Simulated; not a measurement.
# CH4O (triplet): one geometry, many settings at distance C1–H5 along a hydrogen transfer = 1.234 Å

Aim: run CH4O (triplet) at one geometry under a spread of methods and options, and see what each costs and gives.

Computed with an electronic-structure code, Gaussian basis. Level: the settings change from run to run.

7 further runs of the same task are left out: 1 for a mislabelled method, 5 that didn't finish, 1 set aside as unsound or not needed.

### Step 1. What is computed

The geometry derives from fragments relaxed apart (PBE0/def2-TZVP) and kept rigid, so it is no stationary point. A hydrogen atom is moved between rigid fragments.

6 atoms, charge 0, spin multiplicity 3.

Atoms are counted from 1 here; the program's logs count them from 0.

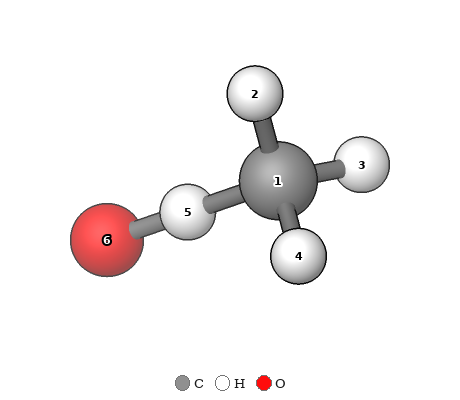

The geometry (carbon grey, hydrogen white, oxygen red); atoms are numbered from 1 in the order of the file.

Coordinates:

```xyz
6
charge 0, multiplicity 3
C    -1.1695    0.0000    0.0000
H    -1.5327    1.0273    0.0000
H    -1.5327   -0.5137    0.8897
H    -1.5327   -0.5137   -0.8897
H     0.0645    0.0000    0.0000
O     1.1635    0.0000    0.0000
```

### Step 2. CCSD(T) on UHF/cc-pVDZ

The input, in.yaml:

```yaml
crystal:
  periodic: [false, false, false]
  atoms:
    - {symbol: C, position_ang: [-1.169474, 0.000000, 0.000000]}
    - {symbol: H, position_ang: [-1.532680, 1.027301, 0.000000]}
    - {symbol: H, position_ang: [-1.532680, -0.513650, 0.889668]}
    - {symbol: H, position_ang: [-1.532680, -0.513650, -0.889669]}
    - {symbol: H, position_ang: [0.064526, 0.000000, 0.000000]}
    - {symbol: O, position_ang: [1.163526, 0.000000, 0.000000]}
basis:
  gaussian: {orbitals: cc-pVDZ}
magnetization: {spin_polarized: true, initial_magnetization: 2}
correlation: {method: ccsd_t, electrons: outside_noble_gas, diis_vectors: 2}
scf: {omitted_lower_state_checks: [cluster_reference]}
```

Run with:

```
$ dft run in.yaml --threads 1 --pin off --events-out ev --progress --plain --max-ram 2393MiB
```

What it wrote, shortened:

```text
Functional definition: HF
  name "HF"
  cite "Fock, Z. Phys. 61, 126 (1930) doi:10.1007/BF01340294"
  parent pbe
[...]
430 factors; integrals over basis functions are off by at most 1.3e-3 eV
[...]
mean field -3127.19684090 eV, -114.9223642129 hartree, gradient 6.1e-6 eV, S^2 2.034018; 6 other end points of the search recorded, 0 dependent functions left out
2 core orbitals not correlated: weight in the atoms' cores, before any rotation towards them, 1.000 or more for the frozen orbitals, at most 0.000 for the correlated occupied ones
reference -3127.19684090 eV, -114.9223642129 hartree; 8, 6 occupied and 38, 40 virtual orbitals, 430 factors
second order -7.87987305 eV of doubles, -0.00000000 eV of singles
cycle   1  -8.59649514 eV  change   -7.2e-1 eV  update   5.8e-2
[...]
cycle  12  -8.89896422 eV  change    7.6e-6 eV  update   8.4e-6
perturbative correction -0.17400048 eV, -0.0063943996 hartree
Total energy: -3136.26980560 eV, -115.2557895157 hartree
Checks for a lower state left out: cluster_reference
```

Wall time 1.9 s (1 thread of Arm Neoverse V1, shared host).

From the report: ⟨S²⟩ of the determinant 2.034 (pure triplet: 2.00); correlation -9.0730 eV; T1 0.011; largest double amplitude 0.05.

### Step 3. MP2 on UHF/cc-pVDZ

in.yaml: that of step 2 with these lines changed.

```diff
@@ -12,3 +12,5 @@
 magnetization: {spin_polarized: true, initial_magnetization: 2}
-correlation: {method: ccsd_t, electrons: outside_noble_gas, diis_vectors: 2}
-scf: {omitted_lower_state_checks: [cluster_reference]}
+correlation: {method: mp2, electrons: outside_noble_gas}
+accuracy: high
+scf: {lower_state_search: off}
+output: {forces: true}
```

Same command.

What it wrote, shortened:

```text
Functional definition: HF
  name "HF"
  cite "Fock, Z. Phys. 61, 126 (1930) doi:10.1007/BF01340294"
  parent pbe
[...]
1046 factors; integrals over basis functions are off by at most 2.9e-9 eV
[...]
mean field -3127.19687447 eV, -114.9223654468 hartree, gradient 2.3e-8 eV, S^2 2.034018; 0 other end points of the search recorded, 0 dependent functions left out
2 core orbitals not correlated: weight in the atoms' cores, before any rotation towards them, 1.000 or more for the frozen orbitals, at most 0.000 for the correlated occupied ones
reference -3127.19687447 eV, -114.9223654468 hartree; 8, 6 occupied and 38, 40 virtual orbitals, 1046 factors
second order -7.87989592 eV of doubles, -0.00000000 eV of singles
[...]
Total energy: -3135.07677040 eV, -115.2119462807 hartree
Atom 0 at    -1.169474     0.000000     0.000000 Å, force    -2.395871    -0.075415    -0.000000 eV/Å
Atom 1 at    -1.532680     1.027301     0.000000 Å, force     0.286321     0.481333     0.000000 eV/Å
Atom 2 at    -1.532680    -0.513650     0.889668 Å, force     0.271543    -0.211572     0.411829 eV/Å
Atom 3 at    -1.532680    -0.513650    -0.889669 Å, force     0.271543    -0.211572    -0.411829 eV/Å
Atom 4 at     0.064526     0.000000     0.000000 Å, force    -0.553061     0.003524    -0.000000 eV/Å
Atom 5 at     1.163526     0.000000     0.000000 Å, force     2.119525     0.013702    -0.000000 eV/Å
Dipole moment:    -0.365117     0.001051     0.000000 e Å
Checks for a lower state left out: starts, cluster_reference, orbital_swaps, neighbouring_geometries, increment
```

Run time: 1.9 s. Hardware: 1 thread of Arm Neoverse V1, shared host.

From the report: ⟨S²⟩ of the determinant 2.034 (pure triplet: 2.00).

### Step 4. MRCISD+Q(relaxed)(12,7)/STO-3G

in.yaml: that of step 3 with these lines changed.

```diff
@@ -10,7 +10,4 @@
 basis:
-  gaussian: {orbitals: cc-pVDZ}
-magnetization: {spin_polarized: true, initial_magnetization: 2}
-correlation: {method: mp2, electrons: outside_noble_gas}
-accuracy: high
-scf: {lower_state_search: off}
-output: {forces: true}
+  gaussian: {orbitals: STO-3G}
+magnetization: {spin_polarized: false, initial_magnetization: 2}
+correlation: {method: fic_mrcisd_q_relaxed, electrons: valence, active_space: {window: {electrons: 12, orbitals: 7}, states: [{multiplicity: 3, weights: [1, 1, 0.5, 0.5]}]}}
```

The command is unchanged.

What it wrote, shortened:

```text
Functional definition: HF
  name "HF"
  cite "Fock, Z. Phys. 61, 126 (1930) doi:10.1007/BF01340294"
  parent pbe
[...]
221 factors; integrals over basis functions are off by at most 5.1e-8 eV
[...]
mean field -3086.67912692 eV, -113.4333656879 hartree, gradient 7.8e-7 eV, S^2 2.000000; 8 other end points of the search recorded, 0 dependent functions left out
reference -3086.67912692 eV, -113.4333656879 hartree; 10, 8 occupied and 4, 6 virtual orbitals, 221 factors
state -3086.67341976 eV, -113.4331559537 hartree
state -3086.67332463 eV, -113.4331524579 hartree
state -3085.50184504 eV, -113.3901013768 hartree
state -3076.91306511 eV, -113.0744695364 hartree
contracted CI cycle   1: correlation -0.00000000 eV, -0.0000000000 hartree, residual 1.15e1 eV
contracted CI cycle   2: correlation -2.39982799 eV, -0.0881920521 hartree, residual 2.70e0 eV
contracted CI cycle   3: correlation -2.55370992 eV, -0.0938471084 hartree, residual 6.26e-1 eV
[...]
contracted CI cycle   3: correlation -3.59388096 eV, -0.1320726892 hartree, residual 4.51e0 eV
contracted CI cycle   4: correlation -3.48197244 eV, -0.1279601272 hartree, residual 5.19e-1 eV
contracted CI cycle   5: correlation -3.48625050 eV, -0.1281173427 hartree, residual 2.11e-1 eV
contracted CI cycle   6: correlation -3.48717700 eV, -0.1281513911 hartree, residual 5.91e-2 eV
contracted CI cycle   7: correlation -3.48725509 eV, -0.1281542607 hartree, residual 3.08e-2 eV
contracted CI cycle   8: correlation -3.48727966 eV, -0.1281551638 hartree, residual 1.17e-2 eV
contracted CI cycle   9: correlation -3.48728094 eV, -0.1281552110 hartree, residual 4.83e-3 eV
contracted CI cycle  10: correlation -3.48728136 eV, -0.1281552263 hartree, residual 3.55e-3 eV
contracted CI cycle  11: correlation -3.48728130 eV, -0.1281552239 hartree, residual 5.16e-4 eV
state -3076.91306511 eV, -113.0744695364 hartree; corrected -3080.82189380 eV, -113.2181163410 hartree
WARN: 3 active orbitals are nearly empty or full. The corrections depend on them more than the energy does, and are more stable in an active space without them
Total energy: -3087.73713177 eV, -113.4722466491 hartree
```

It took 1.9 s on 1 thread of Arm Neoverse V1, shared host.

From the report: 29 determinants; active occupations (of the averaged states) 2.00, 2.00, 2.00, 1.83, 1.50, 1.33, 1.33. The report marks this result as in doubt.

### Step 5. CCSDT on UHF/6-31G*

in.yaml: that of step 4 with these lines changed.

```diff
@@ -10,4 +10,5 @@
 basis:
-  gaussian: {orbitals: STO-3G}
-magnetization: {spin_polarized: false, initial_magnetization: 2}
-correlation: {method: fic_mrcisd_q_relaxed, electrons: valence, active_space: {window: {electrons: 12, orbitals: 7}, states: [{multiplicity: 3, weights: [1, 1, 0.5, 0.5]}]}}
+  gaussian: {orbitals: "6-31G*"}
+magnetization: {spin_polarized: true, initial_magnetization: 2}
+correlation: {method: ccsdt, electrons: valence}
+scf: {lower_state_search: full}
```

Launched as before.

What it wrote, shortened:

```text
Functional definition: HF
  name "HF"
  cite "Fock, Z. Phys. 61, 126 (1930) doi:10.1007/BF01340294"
  parent pbe
[...]
682 factors; integrals over basis functions are off by at most 1.3e-7 eV
[...]
mean field -3126.77325528 eV, -114.9067977285 hartree, gradient 3.8e-6 eV, S^2 2.035704; 16 other end points of the search recorded, 0 dependent functions left out
determinant -3126.77325528 eV, -114.9067977285 hartree, with singles and doubles -3134.77053414 eV, -115.2006923060 hartree
determinant -3124.81519617 eV, -114.8348403833 hartree, with singles and doubles -3132.32032311 eV, -115.1106487114 hartree
2 core orbitals not correlated: weight in the atoms' cores, before any rotation towards them, 1.000 or more for the frozen orbitals, at most 0.000 for the correlated occupied ones
reference -3126.77325528 eV, -114.9067977285 hartree; 8, 6 occupied and 28, 30 virtual orbitals, 682 factors
second order -7.04980679 eV of doubles, -0.00000000 eV of singles
cycle   1  -7.68261156 eV  change   -6.3e-1 eV  update   6.6e-2
[...]
cycle  16  -8.15733054 eV  change   -2.0e-7 eV  update   4.2e-7
Total energy: -3134.93058582 eV, -115.2065740967 hartree
```

Wall time 12 s (1 thread of Arm Neoverse V1, shared host).

From the report: ⟨S²⟩ of the determinant 2.036 (pure triplet: 2.00); correlation -8.1573 eV; T1 0.012; largest double amplitude 0.05.

### Step 6. The runs in one table

Where basis and cores are those of an earlier UCCSDT(Q)/cc-pVDZ run (-3136.3021 eV), and the state is the same kind, the miss against it is given. † marks a result that the program doubts.

| level | correlated | functions | energy (eV) | from UCCSDT(Q) (meV) | time |
| --- | --- | --- | --- | --- | --- |
| CCSD(T) on UHF/cc-pVDZ | outside noble gas | 48 | -3136.2698 | 32.3 | 1.9 s |
| MP2 on UHF/cc-pVDZ | outside noble gas | 48 | -3135.0768 | 1225.3 | 1.9 s |
| MRCISD+Q(relaxed)(12,7)/STO-3G (mean of several states) † | valence | 14 | -3087.7371 |  | 1.9 s |
| CCSDT on UHF/6-31G* | valence | 38 | -3134.9306 |  | 12 s |

### Step 7. Results

| quantity | value |
| --- | --- |
| runs | 4 |
| quickest | MRCISD+Q(relaxed)(12,7)/STO-3G (mean of several states) †, 1.9 s |
| slowest | CCSDT on UHF/6-31G*, 12 s |

Total energies in different bases, with other cores or another treatment of relativity can't be set against each other. CCSDT on UHF/6-31G* took 6 times as long as MRCISD+Q(relaxed)(12,7)/STO-3G (mean of several states) †; the jobs differ in more than the method. Among the correlated runs with a miss given, it spans +32 to +1225 meV.
